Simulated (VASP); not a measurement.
# Ni3Sn4: electronic free energy of the static lattice less the lowest against volume, fitted and tested on a withheld row

System: Ni3Sn4, 3 Ni and 4 Sn in the cell, space group C2/m. From the study “A VASP study of Ni3Sn4 (LDA): structure first, properties next”.

Method: LDA, spin-polarised from a ferromagnetic start; plane waves and PAW (Ni, Sn_d) (VASP 6.6.1). Settings shared by all rows: PAW datasets (Ni, Sn_d), PAW release LDA 64, 5×4×5 k-mesh, ENCUT 400 eV, ISMEAR 1, SIGMA 0.2 eV, starting moments 1 1 1 0 0 0 0 μB. Spin-orbit coupling is left out, and with elements this heavy it would split and shift bands near the Fermi level. The k-sampling is coarse for a metal, so the Fermi level, moments, pressures and the shape of the cell carry errors. Only the typed magnetic starts were tried, so the magnetic ground state may differ and with it the other results. No search among competing phases was made, and a listed structure need not be the one stable at ambient conditions. All values are for a static lattice at zero temperature.

Each row is one run; the cell is scaled evenly and the fractional positions agree within 0.0002.

The table, with one value held back:

```tsv
volume (Å³/atom)	electronic free energy of the static lattice less the lowest (meV/atom)
15.959	?
16.299	12.74
16.638	3.31
16.978	0.00
17.317	2.11
17.657	9.05
17.997	20.23
```

Q: Choose a law, fit it, and give the withheld electronic free energy of the static lattice less the lowest (volume = 15.959 Å³/atom).

**Law.** Energy against volume follows the Birch–Murnaghan form, which is a polynomial in the Eulerian strain: third order, a cubic in t = (V/16.978)^(−2/3) − 1. In symbols, E = c0 + c1 t + c2 t² + c3 t³, with electronic free energy of the static lattice less the lowest in meV/atom.

**Fit.** Least squares on 6 rows gives c0 = -0.0022682, c1 = 35.8642, c2 = 15205.4 and c3 = 8787.55.

```tsv
volume (Å³/atom)	t	computed	fit	computed − fit
16.299	0.027583	12.74	12.740	0.000
16.638	0.013577	3.31	3.310	0.000
16.978	0	0.00	-0.002	0.002
17.317	-0.013094	2.11	2.115	-0.005
17.657	-0.025804	9.05	9.046	0.004
17.997	-0.038113	20.23	20.231	-0.001
```

The slope vanishes at t = -0.001181, so the minimum lies at V = 16.978 × (1 + t)^(−3/2) = 17.01 Å³/atom. There B = V d²E/dV² = (4/9)(1 + t)² (d²E/dt²) / V = 127 GPa.

Shape and fractional positions are held, so this modulus can lie above that of a cell free to relax.

**Prediction.** At volume = 15.959 Å³/atom, t = 0.042127, so the law predicts 29.150 meV/atom. The computed value is 29.03 meV/atom, 0.120 below the prediction. The row lies beyond the fitted rows, so this is an extrapolation. The miss is 40 times the rms residual of the fit, 0.003.

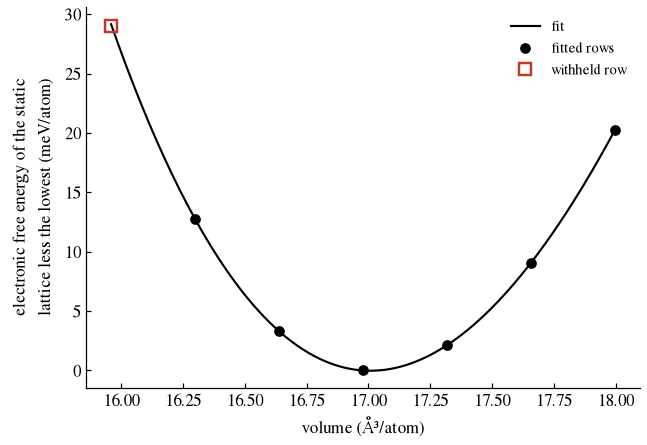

The rows, the fitted law and the withheld row.

Wall times in the study that this comes from, which may hold more runs than are used here (VASP, SCF, LDA, spin-polarised, Ni3Sn4, 7 atoms, k-mesh 5×4×5, cutoff 400 eV): 7 runs, 40 to 45 s each, on 4 MPI ranks of Intel Xeon 6975P-C (Granite Rapids), shared host.

[Lines on the potential files, build, host, timing and source positions are cut from VASP's logs without a mark.]

[Logs are printed without paths, hosts, clocks, repeated set-up lines and the standing remarks that a program may print on its own settings, such as how far it seeks lower states.]

[Hosts, paths, dates, database ids (printed as entryN), source tags and the programs' standing remarks are cut or masked in the printed files.]

[A measured line is paired with the nearest computed mode of its activity, which favours agreement.]

[In band tables of VASP the shares of atoms and orbitals are scaled to a sum of 1 inside the atoms' spheres.]
